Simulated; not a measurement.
# MgS: the best doping with electrons

Niningerite (MgS) in the cubic space group Fm3̄m, with a = 5.203 Å, at 600 K. Bands from Quantum ESPRESSO (LDA, 18 × 18 × 18 k-points) were interpolated to a fine mesh. The curves assume rigid bands and one relaxation time τ for all carriers.

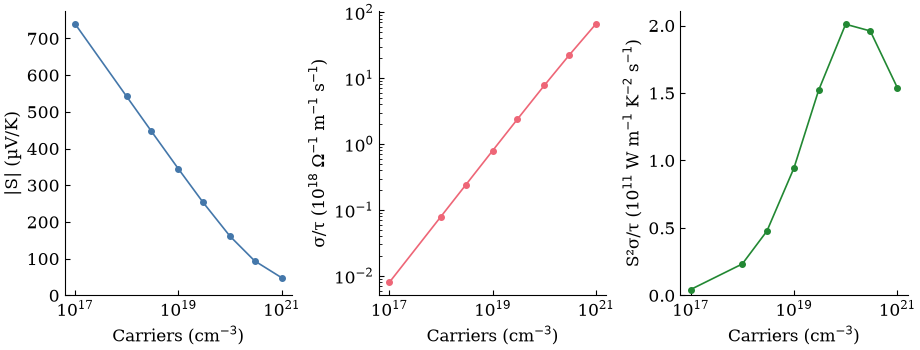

|S| falls with doping while the conductivity rises, so their combination S²σ has a best doping. Of the dopings shown, 10²⁰ cm⁻³ gives the largest S²σ/τ, 2.01 × 10¹¹ W m⁻¹ K⁻² s⁻¹, with |S| = 161 µV/K. To turn this into a power factor one needs τ, which these bands don't give: with τ = 10 fs it would be 20 µW cm⁻¹ K⁻². Whether the crystal can be doped that far is another question.

Values given without a source come from calculations.

Wall times in the study that this comes from, which may hold more runs than are used here (Quantum ESPRESSO's pw.x, LDA, MgS, 2 atoms, cutoff 84 Ry), all on 4 MPI ranks of Arm Neoverse V1, shared host:

| run | k-mesh | dense mesh | wall time |
| --- | --- | --- | --- |
| SCF | 8×8×8 | – | 6.3 s |
| states at fixed density | 18×18×18 | 18×18×18 | 31 s |
| bands at fixed density | – | – | 23 s |

Each time is that of one step. Some steps read the files of earlier runs, which need not all be listed here.

[This study's Quantum ESPRESSO runs used version 7.5.]
